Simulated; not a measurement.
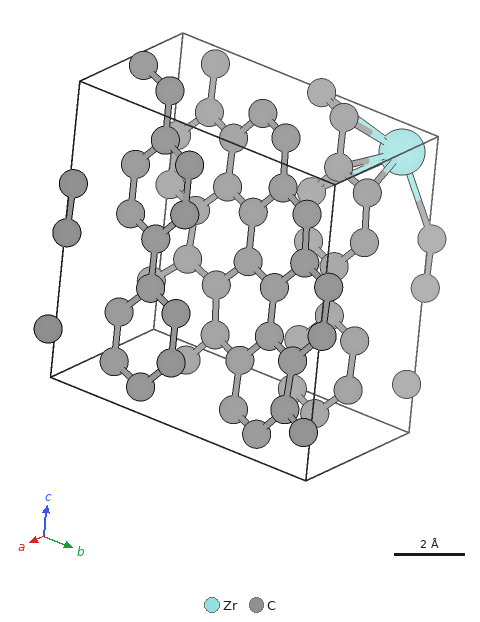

Fig. 1: The structure as given in the input (ball-and-stick view of the cell of the calculation, seen slightly off an axis). An atom can appear more than once, as a periodic image.

ZrC47 (charge +1): single-point calculation (part 1 of 2)

The run: single-point calculation of ZrC47 (defect cell, 48 atoms in the cell, total charge +1). Method and program: DFT PBE, scalar-relativistic, plane waves, PAW, spin-polarised.

The structure derives from an entry of the Crystallography Open Database.

### Input
```yaml
crystal:
  lattice:
    - [3.705, -2.139083, -6.79]
    - [3.705, -2.139083, 6.79]
    - [-7.41, -4.278165, 0.0]
  atoms:
    - { symbol: Zr, position: [0.0919532535, -0.0966911594, -0.0712026921], spin: 0.2 }
    - { symbol: C, position: [0.4894151, 0.5119919143, -0.0130055361] }
    - { symbol: C, position: [0.6432270278, 0.6730599682, 0.8168472581] }
    - { symbol: C, position: [0.1540660694, 0.1860989319, 0.8218371575] }
    - { symbol: C, position: [0.3173310984, 0.3428906812, 0.6515535146] }
    - { symbol: C, position: [0.8099613876, 0.844429277, 0.6504020161] }
    - { symbol: C, position: [-0.0075845125, 0.0047691654, 0.4884620851] }
    - { symbol: C, position: [0.4832841922, 0.5097253309, 0.4848757993] }
    - { symbol: C, position: [0.6537468028, 0.6805711903, 0.3201312532] }
    - { symbol: C, position: [0.1635544456, 0.1626512363, 0.3198170374] }
    - { symbol: C, position: [0.3242206919, 0.3539503606, 0.1572667274] }
    - { symbol: C, position: [0.8350713044, 0.8333345481, 0.1554840341] }
    - { symbol: C, position: [0.7518874263, 0.250977308, 0.0148290636] }
    - { symbol: C, position: [0.2658920683, 0.736658639, 0.0156571778] }
    - { symbol: C, position: [0.4261253914, 0.9116488714, 0.8479937644] }
    - { symbol: C, position: [0.9194215173, 0.4148962464, 0.8481388863] }
    - { symbol: C, position: [0.0909010797, 0.5771921064, 0.6805245469] }
    - { symbol: C, position: [0.5831168312, 0.0862108999, 0.6815390156] }
    - { symbol: C, position: [0.7503690006, 0.2524133068, 0.5146511965] }
    - { symbol: C, position: [0.2528914645, 0.750202824, 0.5144543579] }
    - { symbol: C, position: [0.4198880664, 0.9170324368, 0.3491269417] }
    - { symbol: C, position: [0.9180758616, 0.4185419925, 0.3482181218] }
    - { symbol: C, position: [0.0863584403, 0.5824125186, 0.1822348649] }
    - { symbol: C, position: [0.5893039569, 0.08191129, 0.1822519935] }
    - { symbol: C, position: [0.1668779927, 0.1953726411, -0.0087276045], spin: 0.2 }
    - { symbol: C, position: [0.6584732242, 0.6710100801, -0.0129846866] }
    - { symbol: C, position: [0.8008114653, 0.8314379525, 0.8088279084], spin: 0.2 }
    - { symbol: C, position: [0.3201135015, 0.348487461, 0.8187506273] }
    - { symbol: C, position: [0.4792613422, 0.5090706027, 0.6506932965] }
    - { symbol: C, position: [0.9876033366, 0.0094579922, 0.6549697803] }
    - { symbol: C, position: [0.1561844196, 0.1710498752, 0.4861531131] }
    - { symbol: C, position: [0.6470182141, 0.6788147832, 0.4830502128] }
    - { symbol: C, position: [0.8260396509, 0.841077691, 0.3211860325] }
    - { symbol: C, position: [0.3250550809, 0.3398464882, 0.3208911114] }
    - { symbol: C, position: [0.4888374557, 0.5172855417, 0.1551331573] }
    - { symbol: C, position: [1.0176885394, -0.0203708061, 0.1591405192], spin: 0.2 }
    - { symbol: C, position: [0.5895223025, 0.0818802342, 0.0150493198] }
    - { symbol: C, position: [0.0898729056, 0.5777859929, 0.0150985279] }
    - { symbol: C, position: [0.2673130927, 0.7355371971, 0.8471620441] }
    - { symbol: C, position: [0.7506673489, 0.2518638194, 0.8482735048] }
    - { symbol: C, position: [0.9194382106, 0.4150945278, 0.6808104639] }
    - { symbol: C, position: [0.4199809958, 0.9170244787, 0.6811183943] }
    - { symbol: C, position: [0.5827917524, 0.0863882659, 0.5147219351] }
    - { symbol: C, position: [0.0864574718, 0.5826111602, 0.5139834938] }
    - { symbol: C, position: [0.2526753659, 0.7502507421, 0.3486839059] }
    - { symbol: C, position: [0.751476667, 0.251662719, 0.3482835621] }
    - { symbol: C, position: [0.9181171298, 0.4185021453, 0.1816626059] }
    - { symbol: C, position: [0.4252347258, 0.9126104655, 0.1825554716] }
magnetization:
  spin_polarized: true
total_charge: 1
basis:
  ecutwfc: 420
  fft_grid_basis: typed
kpoints:
  mp_grid: { grid: [2, 2, 2] }
hamiltonian:
  xc: pbe
  pseudopotentials: { kind: paw }
scf:
  occupations: { method: gaussian, width: 0.05 }
output:
  forces: true
  stress: false
  eigenvalues: true
  bader: true
  write_density: true
  volumetric_format: npy
  populations: true
```

Run as:
```bash
dft run input.yaml --threads 4 --pin off --max-ram 10240MiB --backend cpu --events-out ev --progress --plain --runs-dir out
```

### What the program printed
```
Engine: dft, x86_64-unknown-linux-gnu
Pseudopotentials: kind: paw
Pseudopotential: Zr, paw, valence charge 12, recommended cutoff 420 eV (normal), Zr.paw
Pseudopotential: C, paw, valence charge 4, recommended cutoff 420 eV (normal), C.paw
Functional definition: PBE
  parameter kappa = 0.804
  parameter beta = 0.06672455060314922
  exchange = pbe_x(kappa = kappa, mu = beta*pi^2/3)
  correlation = pbe_c(beta = beta)
Crystal: 48 atoms, lattice volume = 430.502 Å³
Basis set: ecut = 420 eV, 8441 PW (Γ), exchange–correlation on 108×108×120 points (8 copies of the dense FFT grid, shifted against one another)
Bands: 148, of which v1, the nominal top of the filled ones, is band 100 counted from 1 (99 counted from 0)
Symmetry: 1 space group operations
Space group: P1 (ITA 1), of the structure as read, at distance tolerance 7.6e-5 Å
Magnetic group: BNS 1.1 (UNI 1), of the structure as read, at distance tolerance 7.6e-5 Å
k-points: 8
Non-local potential: Zr, projectors of the file, l = 0: 3, l = 1: 2, l = 2: 2, l = 3: 2
Non-local potential: C, projectors of the file, l = 0: 2, l = 1: 2, l = 2: 1
PAW form: soft (Blöchl's): semilocal exchange-correlation on the pseudo side does not see the compensation charge
PAW one-centre angular grid: Zr, 590 points (default); XC on 64 Gauss nodes
PAW one-centre angular grid: C, 110 points (default); XC on 64 Gauss nodes
Initial density: superposition of atomic densities (chi_scale 0.1, normalization cell, long waves kept (reshape's long-wave potential 0.21 eV rms))
Starting moments: Σ|m| = 0.8 μB on 4 of 48 sites
Initial wavefunctions: pseudopotential atomic-orbital guess
Functional: x = pbe(κ = 0.804, μ = 0.2195149727645171), c = pbe(β = 0.06672455060314922)
SCF iter   1: F=—  HF=-15983.295688 eV  |F-HF|=—  |Δ(HF+E_count)|=         —  Δρ=6.56e-2 (↑6.46e-2 ↓6.56e-2)  dr2=7.26e1  dr2_m=3.42e-2  M=0.200 μB ∫|m|=0.221 μB  β_m=0.30  ethr=3.10e-3  ⟨swp⟩=6.0  Hψ=10552  notcnv=0  defer=437
Mixer restart at iter 1: flushing history
preconditioner: auto → Kerker (q_TF=auto, 2.399 Å⁻¹)  [metal: Δε(μ)=0.023 eV  Ē_g=15.389 eV  σ=0.050 eV  W_gap=0.25  n_scr=94 (ndim 8)  ℏωp=24.7 eV  f_vac=0.000  D(μ)=13.95/eV (n_scr^D=94)]
spin=Collinear: Kerker preconditioning applied to the charge; magnetization (m = ρ↑ − ρ↓) channel mixes plain (no charge-response kernel on spin).
SCF iter   2: F=—  HF=-15982.860920 eV  |F-HF|=—  |Δ(HF+E_count)|=   4.35e-1  Δρ=4.94e-2 (↑4.83e-2 ↓4.94e-2)  dr2=4.72e1  dr2_m=1.90e-2  M=0.127 μB ∫|m|=0.152 μB  β_m=0.65  ethr=3.10e-3  ⟨swp⟩=2.2  Hψ=3794  notcnv=0  defer=652
SCF iter   3: F=—  HF=-15979.249145 eV  |F-HF|=—  |Δ(HF+E_count)|=    3.61e0  Δρ=9.53e-3 (↑9.49e-3 ↓9.53e-3)  dr2=4.96e0  dr2_m=2.01e-4  M=-0.002 μB ∫|m|=0.039 μB  β_m=0.82  ethr=3.10e-3  ⟨swp⟩=3.0  Hψ=4200  notcnv=0  defer=652
SCF iter   4: F=—  HF=-15978.977183 eV  |F-HF|=—  |Δ(HF+E_count)|=   2.72e-1  Δρ=5.10e-3 (↑5.10e-3 ↓5.10e-3)  dr2=6.67e-1  dr2_m=2.75e-5  M=0.020 μB ∫|m|=0.028 μB  β_m=0.89  ethr=2.49e-3  ⟨swp⟩=2.2  Hψ=3258  notcnv=0  defer=646
SCF iter   5: F=—  HF=-15979.183877 eV  |F-HF|=—  |Δ(HF+E_count)|=   2.07e-1  Δρ=3.79e-3 (↑3.79e-3 ↓3.79e-3)  dr2=3.61e-1  dr2_m=2.96e-6  M=0.015 μB ∫|m|=0.020 μB  β_m=0.91  ethr=3.35e-4  ⟨swp⟩=2.0  Hψ=3766  notcnv=0  defer=646
SCF iter   6: F=—  HF=-15979.197271 eV  |F-HF|=—  |Δ(HF+E_count)|=   1.34e-2  Δρ=1.58e-3 (↑1.58e-3 ↓1.58e-3)  dr2=5.95e-2  dr2_m=8.63e-6  M=0.013 μB ∫|m|=0.019 μB  β_m=0.92  ethr=1.81e-4  ⟨swp⟩=2.2  Hψ=3698  notcnv=0  defer=646
SCF iter   7: F=—  HF=-15979.205687 eV  |F-HF|=—  |Δ(HF+E_count)|=   8.42e-3  Δρ=8.97e-4 (↑8.97e-4 ↓8.96e-4)  dr2=2.03e-2  dr2_m=1.03e-6  M=0.014 μB ∫|m|=0.019 μB  β_m=0.89  ethr=2.99e-5  ⟨swp⟩=2.0  Hψ=3808  notcnv=0  defer=646
SCF iter   8: F=—  HF=-15979.208105 eV  |F-HF|=—  |Δ(HF+E_count)|=   2.42e-3  Δρ=3.26e-4 (↑3.25e-4 ↓3.26e-4)  dr2=4.00e-3  dr2_m=1.43e-7  M=0.016 μB ∫|m|=0.020 μB  β_m=0.94  ethr=1.02e-5  ⟨swp⟩=2.8  Hψ=4256  notcnv=0  defer=647
SCF iter   9: F=—  HF=-15979.208686 eV  |F-HF|=—  |Δ(HF+E_count)|=   5.80e-4  Δρ=1.30e-4 (↑1.30e-4 ↓1.30e-4)  dr2=9.08e-4  dr2_m=1.03e-7  M=0.018 μB ∫|m|=0.021 μB  β_m=0.97  ethr=2.01e-6  ⟨swp⟩=2.2  Hψ=3627  notcnv=0  defer=647
SCF iter  10: F=—  HF=-15979.208743 eV  |F-HF|=—  |Δ(HF+E_count)|=   5.73e-5  Δρ=8.43e-5 (↑8.27e-5 ↓8.43e-5)  dr2=2.91e-4  dr2_m=8.34e-8  M=0.019 μB ∫|m|=0.023 μB  β_m=0.98  ethr=4.56e-7  ⟨swp⟩=2.0  Hψ=3300  notcnv=0  defer=647
SCF iter  11: F=—  HF=-15979.208749 eV  |F-HF|=—  |Δ(HF+E_count)|=   5.91e-6  Δρ=4.75e-5 (↑4.71e-5 ↓4.75e-5)  dr2=6.54e-5  dr2_m=9.39e-8  M=0.021 μB ∫|m|=0.025 μB  β_m=0.94  ethr=1.46e-7  ⟨swp⟩=2.0  Hψ=3580  notcnv=0  defer=647
SCF iter  12: F=—  HF=-15979.208745 eV  |F-HF|=—  |Δ(HF+E_count)|=   4.30e-6  Δρ=1.62e-5 (↑1.62e-5 ↓1.57e-5)  dr2=8.56e-6  dr2_m=1.18e-7  M=0.023 μB ∫|m|=0.028 μB  β_m=0.95  ethr=3.29e-8  ⟨swp⟩=2.0  Hψ=3540  notcnv=0  defer=647
SCF iter  13: F=—  HF=-15979.208745 eV  |F-HF|=—  |Δ(HF+E_count)|=   8.11e-7  Δρ=9.15e-6 (↑9.15e-6 ↓8.75e-6)  dr2=1.90e-6  dr2_m=1.43e-7  M=0.025 μB ∫|m|=0.030 μB  β_m=0.98  ethr=4.30e-9  ⟨swp⟩=2.4  Hψ=3736  notcnv=0  defer=647
SCF iter  14: F=—  HF=-15979.208746 eV  |F-HF|=—  |Δ(HF+E_count)|=   4.10e-7  Δρ=7.87e-6 (↑7.87e-6 ↓7.76e-6)  dr2=5.16e-7  dr2_m=1.78e-7  M=0.028 μB ∫|m|=0.033 μB  β_m=0.99  ethr=9.57e-10  ⟨swp⟩=2.1  Hψ=3665  notcnv=0  defer=647
SCF iter  15: F=—  HF=-15979.208746 eV  |F-HF|=—  |Δ(HF+E_count)|=   4.79e-7  Δρ=8.57e-6 (↑7.46e-6 ↓8.57e-6)  dr2=2.21e-7  dr2_m=2.18e-7  M=0.030 μB ∫|m|=0.036 μB  β_m=0.99  ethr=2.59e-10  ⟨swp⟩=2.0  Hψ=3908  notcnv=0  defer=647
SCF iter  16: F=—  HF=-15979.208747 eV  |F-HF|=—  |Δ(HF+E_count)|=   8.02e-7  Δρ=9.47e-6 (↑9.47e-6 ↓7.94e-6)  dr2=6.29e-8  dr2_m=2.88e-7  M=0.034 μB ∫|m|=0.042 μB  β_m=1.00  ethr=1.11e-10  ⟨swp⟩=2.0  Hψ=3967  notcnv=0  defer=647
SCF iter  17: F=—  HF=-15979.208748 eV  |F-HF|=—  |Δ(HF+E_count)|=   6.40e-7  Δρ=9.68e-6 (↑9.10e-6 ↓9.68e-6)  dr2=1.49e-8  dr2_m=3.45e-7  M=0.037 μB ∫|m|=0.045 μB  β_m=1.00  ethr=3.16e-11  ⟨swp⟩=2.4  Hψ=4186  notcnv=0  defer=647
SCF iter  18: F=-15979.208750 eV  HF=-15979.208750 eV  |F-HF|=3.89e-7  |Δ(HF+E_count)|=   2.20e-6  Δρ=1.27e-5 (↑1.27e-5 ↓1.09e-5)  dr2=7.15e-8  dr2_m=5.37e-7  M=0.045 μB ∫|m|=0.056 μB  β_m=1.00  ethr=7.48e-12  ⟨swp⟩=3.9  Hψ=5729  notcnv=0  defer=647
SCF iter  19: F=-15979.208755 eV  HF=-15979.208755 eV  |F-HF|=7.23e-7  |Δ(HF+E_count)|=   4.73e-6  Δρ=1.61e-5 (↑1.50e-5 ↓1.61e-5)  dr2=8.52e-8  dr2_m=9.47e-7  M=0.059 μB ∫|m|=0.074 μB  β_m=1.00  ethr=7.48e-12  ⟨swp⟩=4.0  Hψ=6556  notcnv=0  defer=647
SCF iter  20: F=-15979.208767 eV  HF=-15979.208766 eV  |F-HF|=1.45e-6  |Δ(HF+E_count)|=   1.09e-5  Δρ=2.27e-5 (↑2.27e-5 ↓2.10e-5)  dr2=1.34e-7  dr2_m=1.87e-6  M=0.083 μB ∫|m|=0.104 μB  β_m=1.00  ethr=7.48e-12  ⟨swp⟩=4.0  Hψ=6818  notcnv=0  defer=647
SCF iter  21: F=-15979.208795 eV  HF=-15979.208792 eV  |F-HF|=3.14e-6  |Δ(HF+E_count)|=   2.63e-5  Δρ=3.21e-5 (↑3.21e-5 ↓3.14e-5)  dr2=8.96e-8  dr2_m=3.96e-6  M=0.122 μB ∫|m|=0.155 μB  β_m=1.00  ethr=7.48e-12  ⟨swp⟩=4.6  Hψ=7229  notcnv=0  defer=647
SCF iter  22: F=-15979.208861 eV  HF=-15979.208854 eV  |F-HF|=6.22e-6  |Δ(HF+E_count)|=   6.24e-5  Δρ=4.57e-5 (↑4.57e-5 ↓4.56e-5)  dr2=3.53e-7  dr2_m=8.18e-6  M=0.186 μB ∫|m|=0.237 μB  β_m=1.00  ethr=7.48e-12  ⟨swp⟩=5.0  Hψ=8254  notcnv=0  defer=647
SCF iter  23: F=-15979.209002 eV  HF=-15979.208994 eV  |F-HF|=7.69e-6  |Δ(HF+E_count)|=   1.39e-4  Δρ=6.07e-5 (↑6.00e-5 ↓6.07e-5)  dr2=3.81e-6  dr2_m=1.37e-5  M=0.287 μB ∫|m|=0.369 μB  β_m=0.78  ethr=7.48e-12  ⟨swp⟩=5.0  Hψ=8488  notcnv=0  defer=647
SCF iter  24: F=-15979.209167 eV  HF=-15979.209184 eV  |F-HF|=1.71e-5  |Δ(HF+E_count)|=   1.90e-4  Δρ=7.80e-5 (↑6.49e-5 ↓7.80e-5)  dr2=3.67e-5  dr2_m=1.37e-5  M=0.412 μB ∫|m|=0.538 μB  β_m=0.40  ethr=7.48e-12  ⟨swp⟩=5.2  Hψ=8447  notcnv=0  defer=647
SCF iter  25: F=-15979.209186 eV  HF=-15979.209256 eV  |F-HF|=6.94e-5  |Δ(HF+E_count)|=   7.19e-5  Δρ=1.11e-4 (↑7.76e-5 ↓1.11e-4)  dr2=1.12e-4  dr2_m=1.64e-5  M=0.482 μB ∫|m|=0.636 μB  β_m=0.23  ethr=7.48e-12  ⟨swp⟩=5.0  Hψ=8361  notcnv=0  defer=647
SCF iter  26: F=-15979.209205 eV  HF=-15979.209247 eV  |F-HF|=4.19e-5  |Δ(HF+E_count)|=   8.84e-6  Δρ=1.19e-4 (↑8.62e-5 ↓1.19e-4)  dr2=9.25e-5  dr2_m=2.56e-5  M=0.535 μB ∫|m|=0.713 μB  β_m=0.46  ethr=7.48e-12  ⟨swp⟩=5.0  Hψ=8259  notcnv=0  defer=647
SCF iter  27: F=-15979.209224 eV  HF=-15979.209251 eV  |F-HF|=2.70e-5  |Δ(HF+E_count)|=   4.28e-6  Δρ=1.05e-4 (↑7.67e-5 ↓1.05e-4)  dr2=6.59e-5  dr2_m=2.13e-5  M=0.523 μB ∫|m|=0.696 μB  β_m=0.30  ethr=7.48e-12  ⟨swp⟩=4.0  Hψ=6641  notcnv=0  defer=647
SCF iter  28: F=-15979.209235 eV  HF=-15979.209252 eV  |F-HF|=1.74e-5  |Δ(HF+E_count)|=   9.18e-7  Δρ=9.64e-5 (↑7.15e-5 ↓9.64e-5)  dr2=4.98e-5  dr2_m=1.90e-5  M=0.516 μB ∫|m|=0.686 μB  β_m=0.27  ethr=7.48e-12  ⟨swp⟩=4.5  Hψ=6687  notcnv=0  defer=647
SCF iter  29: F=-15979.209241 eV  HF=-15979.209253 eV  |F-HF|=1.20e-5  |Δ(HF+E_count)|=   6.01e-7  Δρ=9.01e-5 (↑6.81e-5 ↓9.01e-5)  dr2=4.07e-5  dr2_m=1.75e-5  M=0.512 μB ∫|m|=0.680 μB  β_m=0.63  ethr=7.48e-12  ⟨swp⟩=3.0  Hψ=5503  notcnv=0  defer=647
SCF iter  30: F=-15979.209244 eV  HF=-15979.209252 eV  |F-HF|=7.46e-6  |Δ(HF+E_count)|=   1.06e-6  Δρ=8.84e-5 (↑6.77e-5 ↓8.84e-5)  dr2=3.46e-5  dr2_m=1.79e-5  M=0.514 μB ∫|m|=0.684 μB  β_m=0.59  ethr=7.48e-12  ⟨swp⟩=3.0  Hψ=5411  notcnv=0  defer=647
SCF iter  31: F=-15979.209254 eV  HF=-15979.209250 eV  |F-HF|=3.21e-6  |Δ(HF+E_count)|=   1.14e-6  Δρ=7.97e-5 (↑6.34e-5 ↓7.97e-5)  dr2=1.83e-5  dr2_m=1.66e-5  M=0.510 μB ∫|m|=0.676 μB  β_m=0.80  ethr=7.48e-12  ⟨swp⟩=4.4  Hψ=6686  notcnv=0  defer=647
SCF iter  32: F=-15979.209271 eV  HF=-15979.209272 eV  |F-HF|=3.03e-7  |Δ(HF+E_count)|=   2.12e-5  Δρ=4.45e-5 (↑4.07e-5 ↓4.45e-5)  dr2=6.72e-6  dr2_m=5.99e-6  M=0.499 μB ∫|m|=0.669 μB  β_m=0.79  ethr=7.48e-12  ⟨swp⟩=4.0  Hψ=6806  notcnv=0  defer=647
SCF iter  33: F=-15979.209291 eV  HF=-15979.209290 eV  |F-HF|=7.09e-7  |Δ(HF+E_count)|=   1.87e-5  Δρ=2.15e-5 (↑1.40e-5 ↓2.15e-5)  dr2=5.22e-7  dr2_m=1.17e-6  M=0.519 μB ∫|m|=0.708 μB  β_m=0.95  ethr=7.48e-12  ⟨swp⟩=5.0  Hψ=7950  notcnv=0  defer=647
SCF iter  34: F=-15979.209294 eV  HF=-15979.209294 eV  |F-HF|=1.79e-7  |Δ(HF+E_count)|=   3.23e-6  Δρ=1.24e-5 (↑1.24e-5 ↓1.19e-5)  dr2=3.05e-7  dr2_m=5.33e-7  M=0.525 μB ∫|m|=0.719 μB  β_m=0.97  ethr=7.48e-12  ⟨swp⟩=4.0  Hψ=6696  notcnv=0  defer=647
SCF iter  35: F=-15979.209295 eV  HF=-15979.209295 eV  |F-HF|=1.41e-7  |Δ(HF+E_count)|=   1.21e-6  Δρ=1.07e-5 (↑6.46e-6 ↓1.07e-5)  dr2=1.69e-7  dr2_m=2.71e-7  M=0.531 μB ∫|m|=0.728 μB  ethr=7.48e-12  ⟨swp⟩=19.6  Hψ=20602  notcnv=0
Mixer restart at iter 35: flushing history
iteration 35: the SCF's residuals had fallen too slowly under its mixing. It goes on by minimising its free energy, and can end on another state than longer mixing would; under `scf.algorithm: density_mixing` no SCF does so, but by `scf.convergence.dm_fallback`
SCF iter  36: F=—  HF=-15979.209296 eV  |F-HF|=—  |Δ(HF+E_count)|=   1.14e-6  Δρ=4.93e-6 (↑4.93e-6 ↓3.43e-6)  dr2=1.03e-7  dr2_m=5.49e-8  M=0.531 μB ∫|m|=0.725 μB  ethr=7.48e-12  ⟨swp⟩=2.0  Hψ=12946  notcnv=0
SCF iter  37: F=—  HF=-15979.209296 eV  |F-HF|=—  |Δ(HF+E_count)|=   3.11e-7  Δρ=1.74e-6 (↑9.98e-7 ↓1.74e-6)  dr2=2.70e-8  dr2_m=1.91e-9  M=0.532 μB ∫|m|=0.723 μB  ethr=7.48e-12  ⟨swp⟩=2.3  Hψ=9427  notcnv=0
SCF iter  38: F=—  HF=-15979.209296 eV  |F-HF|=—  |Δ(HF+E_count)|=   2.96e-9  Δρ=4.43e-7 (↑4.43e-7 ↓3.96e-7)  dr2=2.71e-9  dr2_m=4.57e-10  M=0.532 μB ∫|m|=0.723 μB  ethr=7.48e-12  ⟨swp⟩=1.7  Hψ=5717  notcnv=0
SCF iter  39: F=-15979.209296 eV  HF=-15979.209296 eV  |F-HF|=8.19e-11  |Δ(HF+E_count)|=   2.57e-9  Δρ=1.30e-7 (↑1.22e-7 ↓1.30e-7)  dr2=1.59e-10  dr2_m=3.76e-11  M=0.532 μB ∫|m|=0.723 μB  ethr=1.36e-12  ⟨swp⟩=1.0  Hψ=6367  notcnv=0
SCF iter  40: F=-15979.209296 eV  HF=-15979.209296 eV  |F-HF|=8.19e-11  |Δ(HF+E_count)|=  3.64e-12  Δρ=1.30e-7 (↑1.22e-7 ↓1.30e-7)  dr2=1.59e-10  dr2_m=3.76e-11  M=0.532 μB ∫|m|=0.723 μB  ethr=1.00e-12  ⟨swp⟩=1.2  Hψ=6518  notcnv=0
SCF 1 converged in 40 iterations: F = -15979.209296 eV  dr2 = 1.59e-10
  greatest PAW one-centre occupation: 0.996 electrons in one spin orbital (limit 2), on the Zr atom at site 0 (counted from 0), in its partial waves of l = 0
```

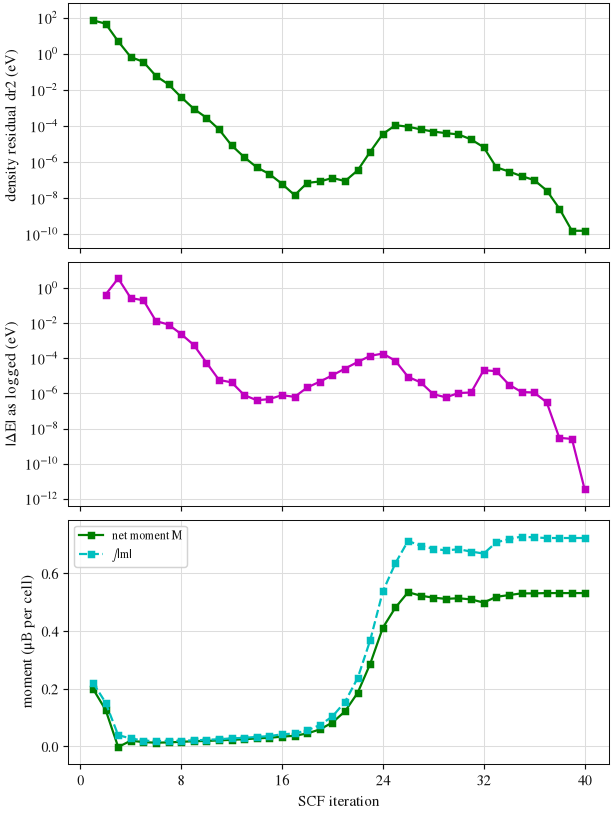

Fig. 2: Convergence of the self-consistent field: density residual dr2, size of the energy change and magnetic moment against the SCF iteration. The residual falls unevenly and jumps up by a factor of two or more 5 times on the way down. The net moment goes from 0.2 to 0.5 μB per cell.

```
at 14 of the mixer's solves, the last at iteration 30, it left a direction of its history that read negative out of its fit and stepped the other way along it
SCF converged after 40 iterations
Stability not told: the SCF's own minimisation came to no verdict on its close, and a probe of this close did not settle it; the lowest value that the minimisation read is 1.1e-1 (residual 2.4e-2): no lower mode is shown, and none is ruled out
Magnetization: 0.5323 μB (99.7661 up, 99.2339 down)
Absolute magnetization: 0.7234 μB (∫|ρ↑−ρ↓|, with the PAW one-centre terms)
Spin contamination: 0.0316 ħ² per cell (⟨S²⟩ above its minimum at these occupations)
```

Time and hardware: the run behind this (48 atoms in its input) took 6.9 min on 4 threads of Intel Xeon 6975P-C (Granite Rapids), with a peak memory of 3.3 GiB. The host was shared, and the program was a development build.
